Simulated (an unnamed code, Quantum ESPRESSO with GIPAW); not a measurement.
## 89Y and 19F NMR of YOF, calculated

Wanted: NMR shieldings and quadrupolar couplings for each site of YOF.

**The experiment.** The 89Y shift is 125.6 ppm against aqueous Y3+, in “Recent progress in solid-state NMR of spin-½ low-γ nuclei applied to inorganic materials” (Recent progress in solid-state NMR of spin-½ low-γ nuclei applied to inorganic materials, 2023), quoting earlier work.

Calculated with Quantum ESPRESSO with GIPAW 8.0dev (patched build); DFT, PBEsol, plane-wave PAW (pslibrary 1.0.0 recipes), scalar-relativistic, GIPAW; a patched development version of the program.

This is a report of a sequence of runs, with most program output left out.

## Step 1: Set-up

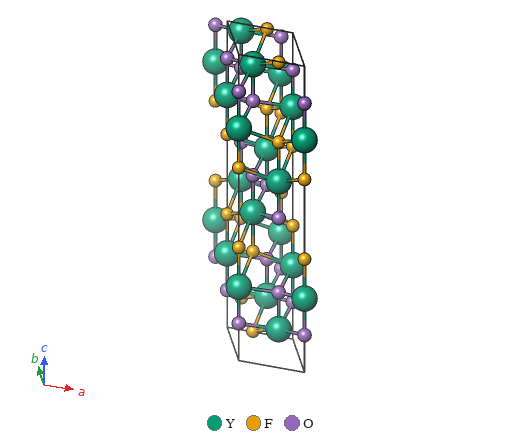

The cell as given, from a free direction (yttrium teal, fluorine orange, oxygen purple). 1×2×1 cells are drawn. This picture shows the conventional cell, with its axes. Some periodic images of atoms are drawn too.

The cell is an entry of the Crystallography Open Database.

This structure had its atoms and cell relaxed beforehand (DFT, PBEsol, plane-wave PAW, default files (PAW set soft_2), scalar-relativistic, the unnamed code), starting from the database entry, since shieldings follow bond lengths closely.

## Step 2: Self-consistent run

First the ground state. The response equations take the occupied wavefunctions as exact, so conv_thr is set much tighter than for an energy. No empty states are asked for: the response is solved without them. The mesh has a spacing of 0.40 Å⁻¹ at most. The PAW files were made with ld1.x from the pslibrary 1.0.0 recipes, with GIPAW reconstruction switched on (the recipe of F slightly mended, as the packaged one fails to give a sound file).

scf.in reads:

```
&control
  calculation = 'scf'
  prefix = 'x'
  outdir = './tmp/'
  pseudo_dir = './'
/
&system
  ibrav = 0
  nat = 6
  ntyp = 3
  ecutwfc = 55
  ecutrho = 330
  nbnd = 24
/
&electrons
  conv_thr = 1.0d-10
  mixing_beta = 0.7
  electron_maxstep = 100
/
ATOMIC_SPECIES
  Y 88.906 Y.pbesol-spn-kjpaw_psl.1.0.0-gipaw.UPF
  F 18.998 F.pbesol-n-kjpaw_psl.1.0.0-gipaw.UPF
  O 15.999 O.pbesol-n-kjpaw_psl.1.0.0-gipaw.UPF
CELL_PARAMETERS angstrom
  1.88689037 1.08939666 6.27418420
  -1.88689037 1.08939666 6.27418420
  0.00000000 -2.17879332 6.27418420
ATOMIC_POSITIONS crystal
  Y 0.75874431 0.75874431 0.75874431
  Y 0.24125569 0.24125569 0.24125569
  F 0.63012080 0.63012080 0.63012080
  F 0.36987920 0.36987920 0.36987920
  O 0.87845454 0.87845454 0.87845454
  O 0.12154546 0.12154546 0.12154546
K_POINTS automatic
  5 5 5 0 0 0
```

Command:

```bash
mpirun -np 4 pw.x -nk 4 -in scf.in > scf.out
```

It converged in 22 cycles to an estimated accuracy of 6e-11 Ry, on 19 irreducible k-points.

## Step 3: Magnetic response

A uniform field breaks periodicity, so gipaw.x applies it as a wave of small q and takes the limit. It solves for the first-order states, builds the induced current and gets the field at each nucleus by Biot–Savart; the PAW spheres add what the smooth waves miss near the nuclei. pawproj makes the reconstruction use the PAW data sets' own projectors.

nmr.in reads:

```
&inputgipaw
  job = 'nmr'
  prefix = 'x'
  tmp_dir = './tmp/'
  restart_mode = 'from_scratch'
  verbosity = 'low'
  q_gipaw = 0.01
  spline_ps = .true.
  conv_threshold = 1.0d-11
  use_nmr_macroscopic_shape = .false.
  pawproj(1) = .true.
  pawproj(2) = .true.
  pawproj(3) = .true.
/
```

Command:

```bash
mpirun -np 4 gipaw.x -in nmr.in > nmr.out
```

The f-sum rule is met to 0.0067 of 48.9 (0.01 %). Converged shieldings require that this miss be small, but a small miss does not prove them. gipaw.x warns that with these symmetry operations the susceptibility and the shape term are unreliable; the other terms are not touched.

From the symmetric part of each tensor, with principal values σ11 ≤ σ22 ≤ σ33: σ_iso is their mean, the span is σ33 − σ11 and the skew 3(σ_iso − σ22)/span. (gipaw.x prints an anisotropy in another convention.)

```
site  atom no.  atoms in cell  σ_iso (ppm)  span (ppm)   skew
   Y         1              2       2476.9       218.3  -1.00
   F         3              2        200.1        80.3   1.00
   O         5              2       -204.8        99.8  -1.00
```

The macroscopic shape term is switched off. For a spherical sample the valence susceptibility of this run would add about 7 ppm to every site, a rough estimate, since the susceptibility converges slowly and lacks part of the PAW terms, above all in hexagonal and trigonal cells. Differences within the crystal don't depend on it, but shieldings of different compounds can't be compared to better than a few ppm without it.

An axis of order three or more runs through Y, F and O, so two principal values coincide and the skew is ±1. In this run the largest span among the lighter atoms is that of O (site symmetry 3m), with principal values -271.4, -171.5 and -171.5 ppm.

How the isotropic values are made up (ppm). The core part is that of the free atom's core; bare is the current of the smooth valence states; the last two are what the PAW spheres add to the diamagnetic and the paramagnetic current:

```
site    core   bare  reconstruction, dia  reconstruction, para
   Y  3553.1   63.2                -28.2               -1111.2
   F   305.8   72.7                 43.2                -221.7
   O   270.5  -65.8                 17.6                -427.1
```

## Step 4: Quadrupolar couplings

17O has a quadrupole moment, which couples to the field gradient and broadens the lines. The gradient is a property of the ground-state density and needs no response; it is taken from a second code that counts the whole PAW charge. C_Q = eQV_zz/h, with Q = -0.02558 barn for 17O.

This step: DFT, PBEsol, plane-wave PAW, default files (PAW set soft_2), scalar-relativistic, field gradients (unnamed code), on the same atoms.

input.yaml reads:

```yaml
crystal:
  lattice:
    - [1.8868903663, 1.0893966609, 6.2741842012]
    - [-1.8868903663, 1.0893966609, 6.2741842012]
    - [0.0, -2.1787933218, 6.2741842012]
  atoms:
    - { symbol: "Y", position: [0.7587443104, 0.7587443104, 0.7587443104] }
    - { symbol: "Y", position: [0.2412556896, 0.2412556896, 0.2412556896] }
    - { symbol: F, position: [0.6301208024, 0.6301208024, 0.6301208024] }
    - { symbol: F, position: [0.3698791976, 0.3698791976, 0.3698791976] }
    - { symbol: O, position: [0.8784545413, 0.8784545413, 0.8784545413] }
    - { symbol: O, position: [0.1215454587, 0.1215454587, 0.1215454587] }
kpoints:
  mp_grid: { grid: [5, 5, 5] }
scf:
  occupations: { method: fixed }
hamiltonian:
  xc: pbesol
output:
  forces: false
  stress: false
  efg: { quadrupole_moments_barn: { O: -0.02558 } }
```

Command:

```bash
dft run input.yaml --threads 4 --pin off --max-ram 8192MiB --backend cpu --events-out ev --progress --plain --runs-dir out
```

The job ended after 2 s (4 threads; peak memory 0.4 GiB; 4.8 s of CPU time).

gipaw.x (job efg) gives them too; on PAW files it lacks the augmentation charge of neighbouring atoms. V_zz in 10²¹ V/m²:

```
site  unnamed  gipaw.x  η_Q, first  η_Q, second
   Y   1.610    1.643        0.00         0.00
   F   1.109    0.835        0.00         0.00
   O  -0.568   -0.321        0.00         0.00
```

Among gradients over 0.05 the ratio is farthest from one on O, by 44 %; the first column is used below.

Among nuclei of half-integer spin the second-order effect is largest for 17O on O (spin 5/2, C_Q 0.35 MHz): at 9.4 T it moves the centre of gravity of the MAS line by -0.25 ppm from δ_iso, and by a quarter of that at twice the field, by δ_Q = −(3/40)(C_Q/ν0)²(1 + η²/3)[I(I+1) − 3/4]/[I²(2I−1)²] × 10⁶ ppm with ν0 = 54.3 MHz.

## Step 5: Sites, surroundings and shifts

A shielding is counted from the bare nucleus and a shift from a reference compound, with the opposite sign. A fitted line does better than one reference, as its slope takes up part of the functional's error.

To turn shieldings into shifts, lines fitted to measured solids are used. 19F: δ = (90.6 − σ) / 1.258, zero at CFCl3, fitted to 14 measured values, from BaF2, BaLiF3, CdF2, InF3, K3YF6, KF, LiF, MgF2 and NaF and others, with a scatter of 7.1 ppm r.m.s. (CaF2, LaF3 and ScF3 fall off this line, as semilocal functionals put their cations' empty d or f shells too low, and are left out), on σ without the shape term. Kinds of site that fitted badly were split off after the misses were seen, so the scatter is that of the points kept.

Covalently bonded atoms count as neighbours within 1.18 times the sum of their radii. Otherwise a cation's neighbours lie within 1.2 times its shortest bond (1.3 for large cations, each anion's radius taken off where they differ), and an anion's are the cations that count it.

```
site  atom no.  atoms in cell  surroundings     bonds (Å)  δ_iso (ppm)  C_Q (MHz)   η_Q
   Y         1              2         YF4O4  2.25 to 2.42            -          -     -
   F         3              2   bound to Y4  2.42 to 2.42        -87.1          -     -
   O         5              2   bound to Y4  2.25 to 2.25            -       0.35  0.00
```

Simulated spectrum, 19F MAS at 60 kHz, 7.05 T (282.5 MHz), lines broadened by 2 ppm; rigid lattice, with dipolar and J couplings left out: a single narrow line at -87.1 ppm.

## Step 6: What the settings change

Each row names what was changed: the structure as given shows what the relaxation did; another mesh tests the sampling of the zone; another functional shows how far the paramagnetic term hangs on the exchange-correlation form; another cell volume at fixed fractional coordinates shows the pull of bond length.

Changes of σ_iso (ppm) against the run above (PBEsol, cutoffs 55 and 330 Ry, mesh 5×5×5).

```
               run  f-sum miss      Y      F      O
structure as given      0.0065  -15.1   +2.4  -12.1
        mesh 6×6×6      0.0067   +0.1   +0.3   +0.1
              BLYP      0.0064  +25.8  +15.5  +12.1
    volume × 1.040      0.0067  +14.4   +3.8   -1.8
```

The largest move is +25.8 ppm, on Y, from BLYP.

## Step 7: A bad input

One more run, with a slip of the kind that is easily made.

Edit nmr.in of step 3 so:

```diff
@@ -8,3 +8,3 @@
   spline_ps = .true.
-  conv_threshold = 1.0d-11
+  conv_threshold = 1.0d-04
   use_nmr_macroscopic_shape = .false.
```

Command:

```bash
mpirun -np 4 gipaw.x -in nmr.in > nmr.out
```

The run ends without an error, but the fault (a loose response threshold) moves σ_iso of Y by -1210.6 ppm (both without the shape term); the f-sum rule is missed by 0.0079 electrons. Its numbers are not to be used. The first-order states are not solved.

## Step 8: Against experiment

Without a fitted line the measured shift still tests the calculation: for an exact theory σ + δ is one number for all compounds of a nucleus, up to the shape term, which is left out of σ and differs by some ppm between compounds.

```
nucleus, site  σ_iso (ppm)  measured δ (ppm)  σ + δ (ppm)  σ + δ of other compounds, same level
       89Y, Y       2476.9             125.6       2602.5             Y(OH)3 2556.0, YF3 2591.3
```

## Step 9: Outcome

```
89Y shielding without shape term : 2476.9 ppm
19F shift                        : -87.1 ppm
17O shielding without shape term : -204.8 ppm
17O size of C_Q                  : 0.35 MHz
```

What this shows: 89Y has one site (YF4O4), with isotropic shielding 2476.9 ppm (shape term left out). A shift needs a reference, δ = σ_ref − σ, fixed on measured compounds; for 89Y of this kind at this level too few were at hand, or they scattered too widely about a line, so none is given. 19F has one site (bound to Y4), with isotropic shift -87.1 ppm. For 89Y, σ + δ is 2602.5 ppm here and 2573.6 ppm on average over 2 other sites: with that reference and slope one the shift would be off by -28.8 ppm. Going to mesh 6×6×6 changes no isotropic shielding by more than 0.32 ppm, so the main run is converged in that respect. A higher cutoff was not carried through on these files. The largest change with the functional is 25.8 ppm in absolute shielding; part of that drops out once each functional has its own reference line. The scalar-relativistic files are used with non-relativistic response operators, which weighs most on the heavy atoms' own shieldings. In PBE checks against another PAW code, field gradients made this way came out 2 to 6 % larger on O (three silicas and corundum) and 10 % smaller on Al (corundum alone). This build of gipaw.x prints that it is not audited and that its numbers are no references by themselves. It also reports spline_ps as false although the input sets it; why was not traced. Without spin-orbit coupling, gradients at and beside the heavy atoms are unsure.

[Logs are printed without paths, hosts, clocks, repeated set-up lines and the standing remarks that a program may print on its own settings, such as how far it seeks lower states.]

[Hosts, paths, dates, database ids (printed as entryN), source tags and the programs' standing remarks are cut or masked in the printed files.]

[Where no reference line passes its bar on scatter, no shift is given, so a measured shift of this compound may stand uncompared.]
